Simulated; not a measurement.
## Geometry relaxation, with input and output: Ir$_{4}$C (part 1 of 2)

- system: Ir$_{4}$C (slab, 5 atoms in the cell)
- method: DFT PBE, scalar-relativistic, plane waves, PAW, PAW set soft_1, no spin polarisation

The structure derives from an entry of the Crystallography Open Database. The input holds or restrains some coordinates. Forces given for the steps count only the free coordinates.

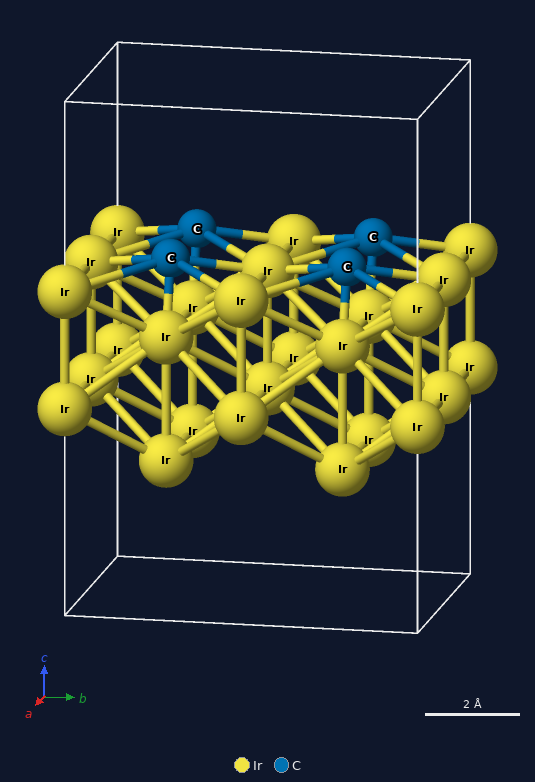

*The starting structure (ball-and-stick view of the 2 × 2 repeat of the cell, with the vacuum cut short, seen slightly off an axis). An atom can appear more than once, as a periodic image.*

**Input**
```yaml
crystal:
  lattice:
    - [2.7367600872, 0.0, 0.0]
    - [0.0, 3.8703632323, 0.0]
    - [0.0, 0.0, 19.4599433759]
  atoms:
    - { symbol: Ir, position: [0.5, 0.5, 0.2055504439] }
    - { symbol: Ir, position: [0.0, 0.0, 0.2758682253] }
    - { symbol: Ir, position: [0.5, 0.5, 0.3454282604] }
    - { symbol: Ir, position: [0.0, 0.0, 0.4090424737] }
    - { symbol: C, position: [0.3333333333, 0.5, 0.4295975181] }
basis:
  ecutwfc: 420
kpoints:
  mp_grid: { grid: [10, 7, 1] }
hamiltonian:
  xc: pbe
  pseudopotentials: { kind: paw, paw: { folder: soft_1 } }
scf:
  occupations: { method: gaussian, width: 0.1 }
output:
  forces: true
  eigenvalues: true
  write_density: true
  write_potential: true
  elf: true
  volumetric_format: npy
relax:
  adjacent_minimum: "off"
  f_tol: 0.025
  max_steps: 16
  constraints: [{ sites: [0, 1, 2, 3] }, { sites: [4], fix: xy }]
efield:
  axis: 3
  dipole_correction: true
  ramp_width: 0.04
```

Launch command:
```bash
dft run input.yaml --threads 2 --pin off --max-ram 6144MiB --backend cpu --events-out ev --progress --plain --runs-dir out
```

**What the program printed**
```
Engine: dft, x86_64-unknown-linux-gnu
Pseudopotentials: kind: paw
Pseudopotential: Ir, paw, valence charge 17, recommended cutoff 420 eV (normal), [file]
Pseudopotential: C, paw, valence charge 4, recommended cutoff 420 eV (normal), [file]
Functional definition: PBE
  parameter kappa = 0.804
  parameter beta = 0.06672455060314922
  exchange = pbe_x(kappa = kappa, mu = beta*pi^2/3)
  correlation = pbe_c(beta = beta)
Crystal: 5 atoms, lattice volume = 206.125 Å³
Basis set: ecut = 420 eV, 4053 PW (Γ), exchange–correlation on 40×54×270 points (8 copies of the dense FFT grid, shifted against one another)
Bands: 44, of which v1, the nominal top of the filled ones, is band 36 counted from 1 (35 counted from 0)
Symmetry: 2 space group operations
Space group: Pm (ITA 6), of the structure as read, at distance tolerance 5.9e-5 Å
k-points: 24 of 70 (time reversal used)
Non-local potential: Ir, projectors of the file, l = 0: 3, l = 1: 2, l = 2: 2, l = 3: 1
Non-local potential: C, projectors of the file, l = 0: 2, l = 1: 2, l = 2: 1
PAW form: soft (Blöchl's): semilocal exchange-correlation on the pseudo side does not see the compensation charge
PAW one-centre angular grid: Ir, 590 points (default); XC on 64 Gauss nodes
PAW one-centre angular grid: C, 110 points (default); XC on 64 Gauss nodes
Initial density: superposition of atomic densities (neutral atoms: chi_scale 0, normalization atom)
Initial wavefunctions: pseudopotential atomic-orbital guess
Functional: x = pbe(κ = 0.804, μ = 0.2195149727645171), c = pbe(β = 0.06672455060314922)
SCF iter   1: F=—  HF=-47992.730911 eV  |F-HF|=—  |Δ(HF+E_count)|=         —  Δρ=4.43e-2  dr2=5.59e0  ethr=3.10e-3  p=-0.000 e·Å  D=-8.62e-8 V/Å  ΔV_dip=0.00 eV  dr2_dipole=3.14e-1  V_vac-E_F(+/−)=6.63/6.63 eV  ⟨swp⟩=8.7  Hψ=4999  notcnv=0
efield: sawtooth ramp at fractional position 0.7976 (placed from the atoms, in the widest stretch of the axis that holds none; the zero of the levels goes with the place), width 0.0400; the density the first Hamiltonian is built on has a dipole p = -0.000 e·Å; the dipole correction subtracts the counter field D = -8.62e-8 V/Å, which shifts the + side's vacuum level by +0.00 eV against the − side's; the planar-averaged density in the ramp window peaks in size at 3.9e-7 e/Å³
preconditioner: auto → LDOS  [metal: Δε(μ)=0.018 eV  Ē_g=6.905 eV  σ=0.100 eV  W_gap=0.10  n_scr=36 (ndim 8)  ℏωp=16.4 eV  f_vac=0.607  D(μ)=8.45/eV (n_scr^D=60)  β→1.0]
SCF iter   2: F=—  HF=-47992.142010 eV  |F-HF|=—  |Δ(HF+E_count)|=   5.89e-1  Δρ=2.79e-2  dr2=2.30e0  ethr=3.10e-3  p=-0.002 e·Å  D=-1.99e-3 V/Å  ΔV_dip=0.04 eV  dr2_dipole=9.14e-2  V_vac-E_F(+/−)=5.23/5.19 eV  ⟨swp⟩=3.2  Hψ=2780  notcnv=0  defer=45
SCF iter   3: F=—  HF=-47991.601834 eV  |F-HF|=—  |Δ(HF+E_count)|=   5.40e-1  Δρ=7.27e-3  dr2=2.25e-1  ethr=3.10e-3  p=0.000 e·Å  D=3.97e-4 V/Å  ΔV_dip=-0.01 eV  dr2_dipole=2.77e-2  V_vac-E_F(+/−)=5.66/5.66 eV  ⟨swp⟩=2.8  Hψ=1869  notcnv=0  defer=45
SCF iter   4: F=—  HF=-47991.567966 eV  |F-HF|=—  |Δ(HF+E_count)|=   3.39e-2  Δρ=3.03e-3  dr2=4.53e-2  ethr=3.12e-4  p=-0.003 e·Å  D=-2.87e-3 V/Å  ΔV_dip=0.06 eV  dr2_dipole=5.66e-3  V_vac-E_F(+/−)=5.52/5.47 eV  ⟨swp⟩=2.1  Hψ=1771  notcnv=0  defer=44
SCF iter   5: F=—  HF=-47991.564093 eV  |F-HF|=—  |Δ(HF+E_count)|=   3.87e-3  Δρ=8.08e-4  dr2=1.91e-3  ethr=6.30e-5  p=-0.005 e·Å  D=-4.68e-3 V/Å  ΔV_dip=0.09 eV  dr2_dipole=6.83e-5  V_vac-E_F(+/−)=5.47/5.38 eV  ⟨swp⟩=2.0  Hψ=1398  notcnv=0  defer=44
SCF iter   6: F=—  HF=-47991.563980 eV  |F-HF|=—  |Δ(HF+E_count)|=   1.13e-4  Δρ=2.63e-4  dr2=3.04e-4  ethr=2.65e-6  p=-0.006 e·Å  D=-4.99e-3 V/Å  ΔV_dip=0.10 eV  dr2_dipole=1.36e-6  V_vac-E_F(+/−)=5.46/5.36 eV  ⟨swp⟩=2.3  Hψ=1710  notcnv=0  defer=44
SCF iter   7: F=—  HF=-47991.563984 eV  |F-HF|=—  |Δ(HF+E_count)|=   3.78e-6  Δρ=1.15e-4  dr2=5.73e-5  ethr=4.23e-7  p=-0.006 e·Å  D=-5.18e-3 V/Å  ΔV_dip=0.10 eV  dr2_dipole=3.98e-6  V_vac-E_F(+/−)=5.46/5.36 eV  ⟨swp⟩=2.2  Hψ=1457  notcnv=0  defer=46
SCF iter   8: F=—  HF=-47991.563986 eV  |F-HF|=—  |Δ(HF+E_count)|=   1.95e-6  Δρ=5.47e-5  dr2=1.80e-5  ethr=2.17e-8  p=-0.006 e·Å  D=-5.28e-3 V/Å  ΔV_dip=0.10 eV  dr2_dipole=1.22e-6  V_vac-E_F(+/−)=5.47/5.36 eV  ⟨swp⟩=23.6  Hψ=11259  notcnv=0
SCF iter   9: F=-47991.563986 eV  HF=-47991.563987 eV  |F-HF|=1.29e-6  |Δ(HF+E_count)|=   1.35e-6  Δρ=1.91e-5  dr2=1.77e-6  ethr=2.17e-8  p=-0.006 e·Å  D=-5.32e-3 V/Å  ΔV_dip=0.10 eV  dr2_dipole=1.49e-7  V_vac-E_F(+/−)=5.47/5.36 eV  ⟨swp⟩=16.0  Hψ=9973  notcnv=0
SCF 1 converged in 9 iterations: F = -47991.563986 eV  dr2 = 1.77e-6
  greatest PAW one-centre occupation: 1.000 electrons in one spin orbital (limit 2), on the Ir atom at site 2 (counted from 0), in its partial waves of l = 0
relax step   1: F+E_penalty+E_count = -47991.56398608 eV  Δ(F+E_penalty+E_count) = +0.000e0 eV  max|allowed force component| = 6.819e0 eV/Å  Δτ_max = 0.0000 Å  (9 SCF iters, dr2 threshold 1.56e-5 eV, accepted)
Initial density: handed on by an earlier stage of this run
Initial wavefunctions: those handed on with the density
iter 1 solved again at ethr=1.37e-4 eV; its pass at ethr=3.10e-3 eV (dr2=9.90e-2 eV) is discarded
SCF iter   1: F=—  HF=-47992.100458 eV  |F-HF|=—  |Δ(HF+E_count)|=         —  Δρ=6.88e-3  dr2=9.32e-2  ethr=1.37e-4  p=-0.006 e·Å  D=-5.32e-3 V/Å  ΔV_dip=0.10 eV  dr2_dipole=4.48e-4  V_vac-E_F(+/−)=5.46/5.36 eV  ⟨swp⟩=2.0  Hψ=4011  notcnv=0  defer=45
efield: sawtooth ramp at fractional position 0.7976 (handed on by an earlier solve), width 0.0400; the density the first Hamiltonian is built on has a dipole p = -0.006 e·Å; the dipole correction subtracts the counter field D = -5.32e-3 V/Å, which shifts the + side's vacuum level by +0.10 eV against the − side's; the planar-averaged density in the ramp window peaks in size at 3.7e-7 e/Å³
preconditioner: auto → LDOS  [metal: Δε(μ)=0.019 eV  Ē_g=6.575 eV  σ=0.100 eV  W_gap=0.11  n_scr=36 (ndim 8)  ℏωp=16.4 eV  f_vac=0.609  D(μ)=7.33/eV (n_scr^D=54)  β→1.0]
SCF iter   2: F=—  HF=-47992.097142 eV  |F-HF|=—  |Δ(HF+E_count)|=   3.32e-3  Δρ=4.33e-3  dr2=8.62e-2  ethr=1.29e-4  p=-0.018 e·Å  D=-1.55e-2 V/Å  ΔV_dip=0.30 eV  dr2_dipole=5.99e-3  V_vac-E_F(+/−)=5.67/5.36 eV  ⟨swp⟩=3.0  Hψ=2174  notcnv=0  defer=45
SCF iter   3: F=—  HF=-47992.080207 eV  |F-HF|=—  |Δ(HF+E_count)|=   1.69e-2  Δρ=9.09e-4  dr2=3.91e-3  ethr=1.20e-4  p=-0.015 e·Å  D=-1.36e-2 V/Å  ΔV_dip=0.26 eV  dr2_dipole=1.04e-4  V_vac-E_F(+/−)=5.63/5.37 eV  ⟨swp⟩=2.0  Hψ=1952  notcnv=0  defer=45
SCF iter   4: F=—  HF=-47992.079438 eV  |F-HF|=—  |Δ(HF+E_count)|=   7.70e-4  Δρ=3.21e-4  dr2=6.25e-4  ethr=5.43e-6  p=-0.017 e·Å  D=-1.53e-2 V/Å  ΔV_dip=0.30 eV  dr2_dipole=6.54e-5  V_vac-E_F(+/−)=5.66/5.36 eV  ⟨swp⟩=3.0  Hψ=2139  notcnv=0  defer=45
SCF iter   5: F=—  HF=-47992.079398 eV  |F-HF|=—  |Δ(HF+E_count)|=   3.96e-5  Δρ=1.14e-4  dr2=1.06e-4  ethr=8.67e-7  p=-0.018 e·Å  D=-1.55e-2 V/Å  ΔV_dip=0.30 eV  dr2_dipole=1.14e-5  V_vac-E_F(+/−)=5.67/5.37 eV  ⟨swp⟩=2.0  Hψ=1435  notcnv=0  defer=45
SCF iter   6: F=-47992.079377 eV  HF=-47992.079404 eV  |F-HF|=2.79e-5  |Δ(HF+E_count)|=   6.18e-6  Δρ=5.32e-5  dr2=2.59e-5  ethr=1.39e-7  p=-0.018 e·Å  D=-1.57e-2 V/Å  ΔV_dip=0.31 eV  dr2_dipole=5.58e-6  V_vac-E_F(+/−)=5.67/5.37 eV  ⟨swp⟩=21.1  Hψ=11629  notcnv=0
SCF 2 converged in 6 iterations: F = -47992.079377 eV  dr2 = 2.59e-5
relax step   2: F+E_penalty+E_count = -47992.07937655 eV  Δ(F+E_penalty+E_count) = -5.154e-1 eV  max|allowed force component| = 2.689e0 eV/Å  Δτ_max = 0.1122 Å  (6 SCF iters, dr2 threshold 1.00e-4 eV, accepted)
SCF iter   1: F=—  HF=-47992.229544 eV  |F-HF|=—  |Δ(HF+E_count)|=         —  Δρ=4.93e-3  dr2=5.77e-2  ethr=8.07e-4  p=-0.018 e·Å  D=-1.57e-2 V/Å  ΔV_dip=0.31 eV  dr2_dipole=3.78e-3  V_vac-E_F(+/−)=5.67/5.36 eV  ⟨swp⟩=3.9  Hψ=2331  notcnv=0  defer=44
efield: sawtooth ramp at fractional position 0.7976 (handed on by an earlier solve), width 0.0400; the density the first Hamiltonian is built on has a dipole p = -0.018 e·Å; the dipole correction subtracts the counter field D = -1.57e-2 V/Å, which shifts the + side's vacuum level by +0.31 eV against the − side's; the planar-averaged density in the ramp window peaks in size at 4.0e-7 e/Å³
preconditioner: auto → LDOS  [metal: Δε(μ)=0.035 eV  Ē_g=6.464 eV  σ=0.100 eV  W_gap=0.20  n_scr=36 (ndim 8)  ℏωp=16.4 eV  f_vac=0.607  D(μ)=6.97/eV (n_scr^D=46)  β→1.0]
SCF iter   2: F=—  HF=-47992.225653 eV  |F-HF|=—  |Δ(HF+E_count)|=   3.89e-3  Δρ=3.18e-3  dr2=4.24e-2  ethr=8.01e-5  p=-0.026 e·Å  D=-2.32e-2 V/Å  ΔV_dip=0.45 eV  dr2_dipole=2.40e-3  V_vac-E_F(+/−)=5.83/5.38 eV  ⟨swp⟩=3.0  Hψ=2469  notcnv=0  defer=46
SCF iter   3: F=—  HF=-47992.217174 eV  |F-HF|=—  |Δ(HF+E_count)|=   8.48e-3  Δρ=5.93e-4  dr2=2.41e-3  ethr=5.89e-5  p=-0.024 e·Å  D=-2.14e-2 V/Å  ΔV_dip=0.42 eV  dr2_dipole=2.73e-4  V_vac-E_F(+/−)=5.80/5.38 eV  ⟨swp⟩=2.0  Hψ=1774  notcnv=0  defer=46
SCF iter   4: F=—  HF=-47992.216879 eV  |F-HF|=—  |Δ(HF+E_count)|=   2.95e-4  Δρ=2.21e-4  dr2=3.79e-4  ethr=3.35e-6  p=-0.025 e·Å  D=-2.19e-2 V/Å  ΔV_dip=0.43 eV  dr2_dipole=7.49e-5  V_vac-E_F(+/−)=5.81/5.38 eV  ⟨swp⟩=3.2  Hψ=2100  notcnv=0  defer=45
SCF iter   5: F=-47992.216810 eV  HF=-47992.216873 eV  |F-HF|=6.30e-5  |Δ(HF+E_count)|=   5.58e-6  Δρ=8.42e-5  dr2=6.58e-5  ethr=1.39e-7  p=-0.025 e·Å  D=-2.21e-2 V/Å  ΔV_dip=0.43 eV  dr2_dipole=7.79e-6  V_vac-E_F(+/−)=5.81/5.38 eV  ⟨swp⟩=21.6  Hψ=11942  notcnv=0
SCF 3 converged in 5 iterations: F = -47992.216810 eV  dr2 = 6.58e-5
relax step   3: F+E_penalty+E_count = -47992.21681034 eV  Δ(F+E_penalty+E_count) = -1.374e-1 eV  max|allowed force component| = 5.511e-1 eV/Å  Δτ_max = 0.0886 Å  (5 SCF iters, dr2 threshold 1.00e-4 eV, accepted)
SCF iter   1: F=—  HF=-47992.226525 eV  |F-HF|=—  |Δ(HF+E_count)|=         —  Δρ=1.79e-3  dr2=1.00e-2  ethr=1.07e-4  p=-0.025 e·Å  D=-2.21e-2 V/Å  ΔV_dip=0.43 eV  dr2_dipole=1.16e-3  V_vac-E_F(+/−)=5.81/5.38 eV  ⟨swp⟩=2.0  Hψ=2067  notcnv=0  defer=46
efield: sawtooth ramp at fractional position 0.7976 (handed on by an earlier solve), width 0.0400; the density the first Hamiltonian is built on has a dipole p = -0.025 e·Å; the dipole correction subtracts the counter field D = -2.21e-2 V/Å, which shifts the + side's vacuum level by +0.43 eV against the − side's; the planar-averaged density in the ramp window peaks in size at 5.9e-7 e/Å³
preconditioner: auto → LDOS  [metal: Δε(μ)=0.042 eV  Ē_g=6.423 eV  σ=0.100 eV  W_gap=0.23  n_scr=36 (ndim 8)  ℏωp=16.4 eV  f_vac=0.607  D(μ)=6.98/eV (n_scr^D=46)  β→1.0]
SCF iter   2: F=—  HF=-47992.225662 eV  |F-HF|=—  |Δ(HF+E_count)|=   8.63e-4  Δρ=1.10e-3  dr2=4.80e-3  ethr=1.39e-5  p=-0.028 e·Å  D=-2.46e-2 V/Å  ΔV_dip=0.48 eV  dr2_dipole=1.62e-4  V_vac-E_F(+/−)=5.86/5.38 eV  ⟨swp⟩=3.2  Hψ=2044  notcnv=0  defer=46
SCF iter   3: F=—  HF=-47992.224742 eV  |F-HF|=—  |Δ(HF+E_count)|=   9.20e-4  Δρ=2.23e-4  dr2=4.65e-4  ethr=6.66e-6  p=-0.027 e·Å  D=-2.39e-2 V/Å  ΔV_dip=0.47 eV  dr2_dipole=6.42e-5  V_vac-E_F(+/−)=5.85/5.39 eV  ⟨swp⟩=2.0  Hψ=1553  notcnv=0  defer=46
SCF iter   4: F=—  HF=-47992.224695 eV  |F-HF|=—  |Δ(HF+E_count)|=   4.67e-5  Δρ=7.97e-5  dr2=6.62e-5  ethr=6.46e-7  p=-0.027 e·Å  D=-2.41e-2 V/Å  ΔV_dip=0.47 eV  dr2_dipole=1.61e-5  V_vac-E_F(+/−)=5.85/5.39 eV  ⟨swp⟩=2.0  Hψ=1510  notcnv=0  defer=46
SCF iter   5: F=-47992.224691 eV  HF=-47992.224697 eV  |F-HF|=5.48e-6  |Δ(HF+E_count)|=   1.64e-6  Δρ=2.98e-5  dr2=6.52e-6  ethr=2.64e-8  p=-0.028 e·Å  D=-2.42e-2 V/Å  ΔV_dip=0.47 eV  dr2_dipole=6.56e-7  V_vac-E_F(+/−)=5.86/5.39 eV  ⟨swp⟩=21.9  Hψ=11046  notcnv=0
SCF 4 converged in 5 iterations: F = -47992.224691 eV  dr2 = 6.52e-6
relax step   4: F+E_penalty+E_count = -47992.22469137 eV  Δ(F+E_penalty+E_count) = -7.881e-3 eV  max|allowed force component| = 5.029e-2 eV/Å  Δτ_max = 0.0324 Å  (5 SCF iters, dr2 threshold 1.90e-5 eV, accepted)
SCF iter   1: F=—  HF=-47992.224995 eV  |F-HF|=—  |Δ(HF+E_count)|=         —  Δρ=1.65e-4  dr2=5.43e-5  ethr=1.10e-6  p=-0.028 e·Å  D=-2.42e-2 V/Å  ΔV_dip=0.47 eV  dr2_dipole=4.61e-6  V_vac-E_F(+/−)=5.86/5.39 eV  ⟨swp⟩=2.0  Hψ=1901  notcnv=0
efield: sawtooth ramp at fractional position 0.7976 (handed on by an earlier solve), width 0.0400; the density the first Hamiltonian is built on has a dipole p = -0.028 e·Å; the dipole correction subtracts the counter field D = -2.42e-2 V/Å, which shifts the + side's vacuum level by +0.47 eV against the − side's; the planar-averaged density in the ramp window peaks in size at 2.8e-7 e/Å³
preconditioner: auto → LDOS  [metal: Δε(μ)=0.038 eV  Ē_g=6.425 eV  σ=0.100 eV  W_gap=0.21  n_scr=36 (ndim 8)  ℏωp=16.4 eV  f_vac=0.607  D(μ)=7.01/eV (n_scr^D=46)  β→1.0]
SCF iter   2: F=—  HF=-47992.224777 eV  |F-HF|=—  |Δ(HF+E_count)|=   2.18e-4  Δρ=8.85e-5  dr2=3.13e-5  ethr=7.54e-8  p=-0.027 e·Å  D=-2.41e-2 V/Å  ΔV_dip=0.47 eV  dr2_dipole=2.70e-6  V_vac-E_F(+/−)=5.85/5.39 eV  ⟨swp⟩=3.0  Hψ=2003  notcnv=0
SCF iter   3: F=—  HF=-47992.224773 eV  |F-HF|=—  |Δ(HF+E_count)|=   4.16e-6  Δρ=1.50e-5  dr2=1.25e-6  ethr=4.35e-8  p=-0.027 e·Å  D=-2.41e-2 V/Å  ΔV_dip=0.47 eV  dr2_dipole=2.02e-7  V_vac-E_F(+/−)=5.86/5.39 eV  ⟨swp⟩=2.0  Hψ=1470  notcnv=0
SCF iter   4: F=—  HF=-47992.224773 eV  |F-HF|=—  |Δ(HF+E_count)|=   3.21e-8  Δρ=4.25e-6  dr2=1.26e-7  ethr=1.74e-9  p=-0.027 e·Å  D=-2.41e-2 V/Å  ΔV_dip=0.47 eV  dr2_dipole=2.51e-8  V_vac-E_F(+/−)=5.86/5.39 eV  ⟨swp⟩=3.0  Hψ=1952  notcnv=0
SCF iter   5: F=-47992.224773 eV  HF=-47992.224773 eV  |F-HF|=5.53e-10  |Δ(HF+E_count)|=   2.44e-8  Δρ=1.61e-6  dr2=1.96e-8  ethr=1.39e-10  p=-0.027 e·Å  D=-2.41e-2 V/Å  ΔV_dip=0.47 eV  dr2_dipole=2.43e-9  V_vac-E_F(+/−)=5.86/5.39 eV  ⟨swp⟩=17.2  Hψ=8747  notcnv=0
SCF 5 converged in 5 iterations: F = -47992.224773 eV  dr2 = 1.96e-8
relax step   5: F+E_penalty+E_count = -47992.22477260 eV  Δ(F+E_penalty+E_count) = -8.123e-5 eV  max|allowed force component| = 1.195e-3 eV/Å  Δτ_max = 0.0029 Å  (5 SCF iters, accepted)
```

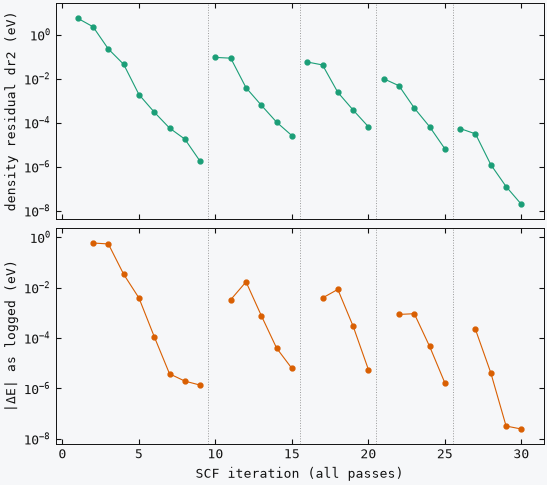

*Convergence of the self-consistent field: density residual dr2 and size of the energy change against the SCF iteration. The dotted lines part the SCF passes of the relaxation: geometry steps, rejected trials and re-solves on a re-selected basis.*

The 5 passes take 5 to 9 iterations each, 30 in all.

Time and hardware: the PBE relaxation behind this (5 atoms in its input) took 33 s of wall time on 2 threads of Intel Xeon 6975P-C (Granite Rapids), with a peak memory of 0.55 GiB. The host was shared, so the time is rough. The program was a development build.
